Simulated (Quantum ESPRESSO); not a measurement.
## Grüneisen parameters and expansion of NaH (Fm-3m)

Wanted: mode Grüneisen parameters of NaH and a free-energy fit over volumes.

Program: Quantum ESPRESSO 7.5. Level of theory: DFT LDA, scalar-relativistic, plane waves, GBRV ultrasoft pseudopotentials. Results are calculated unless marked as measured.

## 1. Set-up

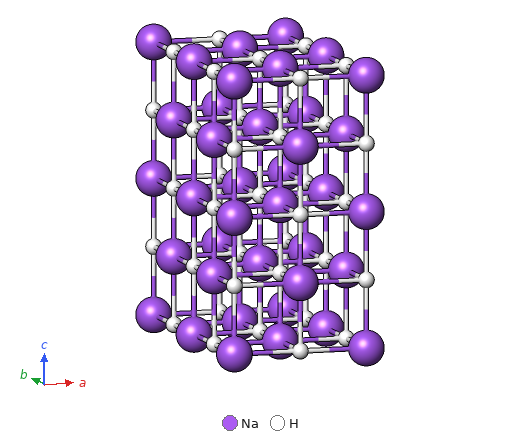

The starting structure, seen slightly off an axis (sodium purple, hydrogen white). 1×2×2 cells are drawn. This picture shows the conventional cell, with its axes. Some periodic images of atoms are drawn too.

## 2. Probe on a coarse mesh

Before spending time, one coarse run tells the gap and the pressure of the starting cell.

probe.in

```
&CONTROL
  calculation = 'scf'
  prefix      = 'x'
  outdir      = './tmp'
  pseudo_dir  = './pseudo'
  tprnfor     = .true.
  tstress     = .true.
  verbosity   = 'high'
/
&SYSTEM
  ibrav       = 0
  nat         = 2
  ntyp        = 2
  ecutwfc     = 45.0
  ecutrho     = 270.0
  occupations = 'smearing'
  smearing    = 'gaussian'
  degauss     = 0.01
/
&ELECTRONS
  conv_thr         = 1.0d-07
  mixing_beta      = 0.7
  electron_maxstep = 100
/
ATOMIC_SPECIES
 Na     22.9898  Na.upf
 H       1.0080  H.upf
CELL_PARAMETERS angstrom
     0.000000000    2.440000000    2.440000000
     2.440000000    0.000000000    2.440000000
     2.440000000    2.440000000    0.000000000
ATOMIC_POSITIONS crystal
 Na     0.000000000   0.000000000   0.000000000
 H      0.500000000   0.500000000   0.500000000
K_POINTS automatic
 6 6 6 0 0 0
```

The run is started by

```bash
$ OMP_NUM_THREADS=1 mpirun -n 8 pw.x -nk 8 -in probe.in > probe.out
```

The log of the run:

```text
Program PWSCF v.7.5

     This program is part of the open-source Quantum ESPRESSO suite
     for quantum simulation of materials; please cite
         "P. Giannozzi et al., J. Phys.:Condens. Matter 21 395502 (2009);
         "P. Giannozzi et al., J. Phys.:Condens. Matter 29 465901 (2017);
         "P. Giannozzi et al., J. Chem. Phys. 152 154105 (2020);
     in publications or presentations arising from this work. More details at

     Message from routine setup:
     using ibrav=0 with symmetry is DISCOURAGED, use correct ibrav instead

     G-vector sticks info
     --------------------
     sticks:   dense  smooth     PW     G-vecs:    dense   smooth      PW
     Sum         793     517    163                14649     7943    1459

     Using Slab Decomposition

     bravais-lattice index     =            0
     lattice parameter (alat)  =       6.5208  a.u.
     unit-cell volume          =     196.0632 (a.u.)^3
     number of atoms/cell      =            2
     number of atomic types    =            2
     number of electrons       =        10.00
     number of Kohn-Sham states=            9
     kinetic-energy cutoff     =      45.0000  Ry
     charge density cutoff     =     270.0000  Ry
     scf convergence threshold =      1.0E-07
     mixing beta               =       0.7000
     number of iterations used =            8  plain     mixing
     Exchange-correlation=  SLA  PZ   NOGX NOGC
                           (   1   1   0   0   0   0   0)

     celldm(1)=   6.520842  celldm(2)=   0.000000  celldm(3)=   0.000000
     celldm(4)=   0.000000  celldm(5)=   0.000000  celldm(6)=   0.000000

     crystal axes: (cart. coord. in units of alat)
               a(1) = (   0.000000   0.707107   0.707107 )
               a(2) = (   0.707107   0.000000   0.707107 )
               a(3) = (   0.707107   0.707107   0.000000 )

     reciprocal axes: (cart. coord. in units 2 pi/alat)
               b(1) = ( -0.707107  0.707107  0.707107 )
               b(2) = (  0.707107 -0.707107  0.707107 )
               b(3) = (  0.707107  0.707107 -0.707107 )

     PseudoPot. # 1 for Na read from file:
     ./pseudo/Na.upf
     Pseudo is Ultrasoft, Zval =  9.0
     Using radial grid of  819 points,  5 beta functions with:
                l(1) =   0
                l(2) =   0
                l(3) =   1
                l(4) =   1
                l(5) =   2
     Q(r) pseudized with  8 coefficients,  rinner =    1.250   1.250   1.250
                                                       1.250   1.250

     PseudoPot. # 2 for H  read from file:
     ./pseudo/H.upf
     Pseudo is Ultrasoft, Zval =  1.0
     Using radial grid of  615 points,  2 beta functions with:
                l(1) =   0
                l(2) =   0
     Q(r) pseudized with  8 coefficients,  rinner =    0.700

     atomic species   valence    mass     pseudopotential
     Na                9.00    22.98980     Na( 1.00)
     H                 1.00     1.00800     H ( 1.00)

     48 Sym. Ops., with inversion, found

                                    s                        frac. trans.

      isym =  1     identity

 cryst.   s( 1) = (     1          0          0      )
                  (     0          1          0      )
                  (     0          0          1      )

 cart.    s( 1) = (  1.0000000 -0.0000000  0.0000000 )
                  ( -0.0000000  1.0000000  0.0000000 )
                  ( -0.0000000  0.0000000  1.0000000 )

      isym =  2     180 deg rotation - cart. axis [0,0,1]

 cryst.   s( 2) = (     0          1         -1      )
                  (     1          0         -1      )
                  (     0          0         -1      )

 cart.    s( 2) = ( -1.0000000  0.0000000  0.0000000 )
                  (  0.0000000 -1.0000000  0.0000000 )
                  (  0.0000000 -0.0000000  1.0000000 )

      isym =  3     180 deg rotation - cart. axis [0,1,0]

 cryst.   s( 3) = (     0         -1          1      )
                  (     0         -1          0      )
                  (     1         -1          0      )

 cart.    s( 3) = ( -1.0000000 -0.0000000 -0.0000000 )
                  (  0.0000000  1.0000000 -0.0000000 )
                  (  0.0000000  0.0000000 -1.0000000 )

      isym =  4     180 deg rotation - cart. axis [1,0,0]

 cryst.   s( 4) = (    -1          0          0      )
                  (    -1          0          1      )
                  (    -1          1          0      )

 cart.    s( 4) = (  1.0000000  0.0000000 -0.0000000 )
                  ( -0.0000000 -1.0000000 -0.0000000 )
                  ( -0.0000000 -0.0000000 -1.0000000 )

      isym =  5     180 deg rotation - cart. axis [1,1,0]

 cryst.   s( 5) = (    -1          0          1      )
[...]
cart.    s( 5) = ( -0.0000000  1.0000000 -0.0000000 )
[...]
isym =  6     180 deg rotation - cart. axis [1,-1,0]

 cryst.   s( 6) = (     0         -1          0      )
[...]
cart.    s( 6) = (  0.0000000 -1.0000000 -0.0000000 )
[...]
isym =  7      90 deg rotation - cart. axis [0,0,-1]

 cryst.   s( 7) = (     0          1          0      )
[...]
cart.    s( 7) = (  0.0000000  1.0000000  0.0000000 )
[...]
isym =  8      90 deg rotation - cart. axis [0,0,1]

 cryst.   s( 8) = (     1          0         -1      )
[...]
cart.    s( 8) = ( -0.0000000 -1.0000000  0.0000000 )
[...]
isym =  9     180 deg rotation - cart. axis [1,0,1]

 cryst.   s( 9) = (    -1          1          0      )
[...]
cart.    s( 9) = (  0.0000000  0.0000000  1.0000000 )
[...]
isym = 10     180 deg rotation - cart. axis [-1,0,1]

 cryst.   s(10) = (     0          0         -1      )
[...]
cart.    s(10) = ( -0.0000000  0.0000000 -1.0000000 )
[...]
isym = 11      90 deg rotation - cart. axis [0,1,0]

 cryst.   s(11) = (     0          0          1      )
[...]
cart.    s(11) = ( -0.0000000 -0.0000000  1.0000000 )
[...]
isym = 12      90 deg rotation - cart. axis [0,-1,0]

 cryst.   s(12) = (     1         -1          0      )
[...]
cart.    s(12) = (  0.0000000 -0.0000000 -1.0000000 )
[...]
isym = 13     180 deg rotation - cart. axis [0,1,1]

 cryst.   s(13) = (     1          0          0      )
[...]
cart.    s(13) = ( -1.0000000  0.0000000 -0.0000000 )
[...]
14.3164

     occupation numbers
     1.0000   1.0000   1.0000   1.0000   1.0000   0.0000   0.0000   0.0000
     0.0000

          k = 0.2357 0.2357-0.2357 (   996 PWs)   bands (ev):

   -49.3900 -21.9293 -21.8710 -21.8710  -1.5892   5.6057  11.0601  13.5268
    13.5268

     occupation numbers
     1.0000   1.0000   1.0000   1.0000   1.0000   0.0000   0.0000   0.0000
     0.0000

          k =-0.3536-0.3536 0.3536 (  1008 PWs)   bands (ev):

   -49.3884 -21.9510 -21.8737 -21.8737  -0.5246   3.7384  10.7794  13.2749
    13.2749

     occupation numbers
     1.0000   1.0000   1.0000   1.0000   1.0000   0.0000   0.0000   0.0000
     0.0000

          k = 0.2357 0.0000-0.0000 (   978 PWs)   bands (ev):

   -49.3927 -21.8844 -21.8704 -21.8704  -2.7055   8.9156  12.7090  12.8113
    12.8113

     occupation numbers
     1.0000   1.0000   1.0000   1.0000   1.0000   0.0000   0.0000   0.0000
     0.0000

          k = 0.3536 0.1179-0.1179 (   992 PWs)   bands (ev):

   -49.3900 -21.9162 -21.8770 -21.8769  -1.7130   6.7326   9.8671  12.0489
    13.8084

     occupation numbers
     1.0000   1.0000   1.0000   1.0000   1.0000   0.0000   0.0000   0.0000
     0.0000

          k =-0.2357-0.4714 0.4714 (  1000 PWs)   bands (ev):

   -49.3879 -21.9413 -21.8861 -21.8785  -0.4318   4.4190   8.7118  12.0933
    13.2158

     occupation numbers
     1.0000   1.0000   1.0000   1.0000   1.0000   0.0000   0.0000   0.0000
     0.0000

          k =-0.1179-0.3536 0.3536 (  1002 PWs)   bands (ev):

   -49.3884 -21.9346 -21.8890 -21.8737  -0.7995   5.0465   8.4339  12.9717
    13.4340

     occupation numbers
     1.0000   1.0000   1.0000   1.0000   1.0000   0.0000   0.0000   0.0000
     0.0000

          k = 0.0000-0.2357 0.2357 (   991 PWs)   bands (ev):

[...]
occupation numbers
[...]
k = 0.4714 0.0000-0.0000 (  1018 PWs)   bands (ev):

[...]
occupation numbers
[...]
k =-0.1179-0.5893 0.5893 (  1004 PWs)   bands (ev):

[...]
occupation numbers
[...]
k =-0.0000-0.4714 0.4714 (   991 PWs)   bands (ev):

[...]
occupation numbers
[...]
k =-0.7071 0.0000 0.0000 (   982 PWs)   bands (ev):

   -49.3863 -21.9419 -21.8931 -21.8931   0.1913   4.6205   9.9500  10.5388
    10.5388

     occupation numbers
     1.0000   1.0000   1.0000   1.0000   1.0000   0.0000   0.0000   0.0000
     0.0000

          k =-0.2357-0.4714 0.7071 (  1013 PWs)   bands (ev):

   -49.3879 -21.9271 -21.8965 -21.8812  -0.6671   5.8126   7.6950  10.5020
    15.1769

     occupation numbers
     1.0000   1.0000   1.0000   1.0000   1.0000   0.0000   0.0000   0.0000
     0.0000

          k =-0.1179-0.3536 0.5893 (   996 PWs)   bands (ev):

   -49.3868 -21.9293 -21.9065 -21.8861   0.0986   5.0633   6.8539   9.6713
    15.2168

     occupation numbers
     1.0000   1.0000   1.0000   1.0000   1.0000   0.0000   0.0000   0.0000
     0.0000

          k =-0.7071 0.2357 0.0000 (   996 PWs)   bands (ev):

   -49.3863 -21.9296 -21.9052 -21.8944   0.3283   5.2269   7.0726   8.5522
    14.7948

     occupation numbers
     1.0000   1.0000   1.0000   1.0000   1.0000   0.0000   0.0000   0.0000
     0.0000

     the Fermi energy is     1.9579 ev

!    total energy              =     -96.31034702 Ry
     estimated scf accuracy    <       0.00000004 Ry
     smearing contrib. (-TS)   =      -0.00000000 Ry
     internal energy E=F+TS    =     -96.31034702 Ry

     The total energy is F=E-TS. E is the sum of the following terms:
     one-electron contribution =     -79.77484916 Ry
     hartree contribution      =      40.98385091 Ry
     xc contribution           =     -14.62412672 Ry
     ewald contribution        =     -42.89522205 Ry

     convergence has been achieved in   5 iterations

     Forces acting on atoms (cartesian axes, Ry/au):

     atom    1 type  1   force =     0.00000000   -0.00000000    0.00000000
     atom    2 type  2   force =     0.00000000    0.00000000    0.00000000
     The non-local contrib.  to forces
     atom    1 type  1   force =     0.00000000    0.00000000   -0.00000000
     atom    2 type  2   force =     0.00000000    0.00000000   -0.00000000
     The ionic contribution  to forces
     atom    1 type  1   force =    -0.00000000   -0.00000000   -0.00000000
     atom    2 type  2   force =    -0.00000000    0.00000000   -0.00000000
     The local contribution  to forces
     atom    1 type  1   force =    -0.00000000   -0.00000000   -0.00000000
     atom    2 type  2   force =    -0.00000000    0.00000000    0.00000000
     The core correction contribution to forces
     atom    1 type  1   force =     0.00000000    0.00000000    0.00000000
     atom    2 type  2   force =     0.00000000    0.00000000    0.00000000
     The Hubbard contrib.    to forces
     atom    1 type  1   force =     0.00000000    0.00000000    0.00000000
     atom    2 type  2   force =     0.00000000    0.00000000    0.00000000
     The SCF correction term to forces
     atom    1 type  1   force =    -0.00000000    0.00000000    0.00000000
     atom    2 type  2   force =    -0.00000000   -0.00000000   -0.00000000

     Total force =     0.000000     Total SCF correction =     0.000000

     Computing stress (Cartesian axis) and pressure

          total   stress  (Ry/bohr**3)                   (kbar)     P=      -24.27
  -0.00016500   0.00000000   0.00000000          -24.27        0.00        0.00
   0.00000000  -0.00016500   0.00000000            0.00      -24.27        0.00
   0.00000000   0.00000000  -0.00016500            0.00        0.00      -24.27

     kinetic stress (kbar)   8951.08     -0.00     -0.00
                                0.00   8951.08     -0.00
                               -0.00     -0.00   8951.08

     local   stress (kbar)  25473.30      0.00      0.00
                                0.00  25473.30     -0.00
                                0.00     -0.00  25473.30

     nonloc. stress (kbar) -30519.67     -0.00      0.00
                               -0.00 -30519.67      0.00
                                0.00      0.00 -30519.67

     hartree stress (kbar)  10249.98      0.00      0.00
                                0.00  10249.98      0.00
                                0.00      0.00  10249.98

     exc-cor stress (kbar)  -3450.95      0.00      0.00
                                0.00  -3450.95      0.00
                                0.00      0.00  -3450.95

     corecor stress (kbar)      0.00      0.00      0.00
                                0.00      0.00      0.00
                                0.00      0.00      0.00

     ewald   stress (kbar) -10728.01      0.00      0.00
                                0.00 -10728.01      0.00
                                0.00      0.00 -10728.01

     hubbard stress (kbar)      0.00      0.00      0.00
                                0.00      0.00      0.00
                                0.00      0.00      0.00

     DFT-D   stress (kbar)      0.00      0.00      0.00
[...]
XDM     stress (kbar)      0.00      0.00      0.00
[...]
dft-nl  stress (kbar)      0.00      0.00      0.00
                                0.00      0.00      0.00
                                0.00      0.00      0.00

     TS-vdW  stress (kbar)      0.00      0.00      0.00
                                0.00      0.00      0.00
                                0.00      0.00      0.00

     MDB     stress (kbar)      0.00      0.00      0.00
                                0.00      0.00      0.00
                                0.00      0.00      0.00

     3D-RISM stress (kbar)      0.00      0.00      0.00
                                0.00      0.00      0.00
                                0.00      0.00      0.00

     Writing all to output data dir ./tmp/x.save/ :
     XML data file, charge density, pseudopotentials, collected wavefunctions

   JOB DONE.
```

Elapsed: 2.2 s, on 8 MPI ranks of Intel Xeon at 2.70GHz, shared host; 14 s of CPU time.

A gap read on the k-mesh alone can miss the band edges.

Numbers from this step:

| Quantity | Value |
| --- | --- |
| volume per atom | 14.53 Å³ |
| pressure | -2.427 GPa |
| gap on the k-mesh | 3.410 eV |

The start is under -2.4 GPa at this level and looks like an insulator or semiconductor on this mesh.

(Part 1 of 8 ends here.)

[Logs are printed without paths, hosts, clocks, repeated set-up lines and the standing remarks that a program may print on its own settings, such as how far it seeks lower states.]

[Hosts, paths, dates, database ids (printed as entryN), source tags and the programs' standing remarks are cut or masked in the printed files.]

[A step with changed settings may run another functional than the one named; its input shows which.]

[Of the runs on displaced cells, only some may be shown.]
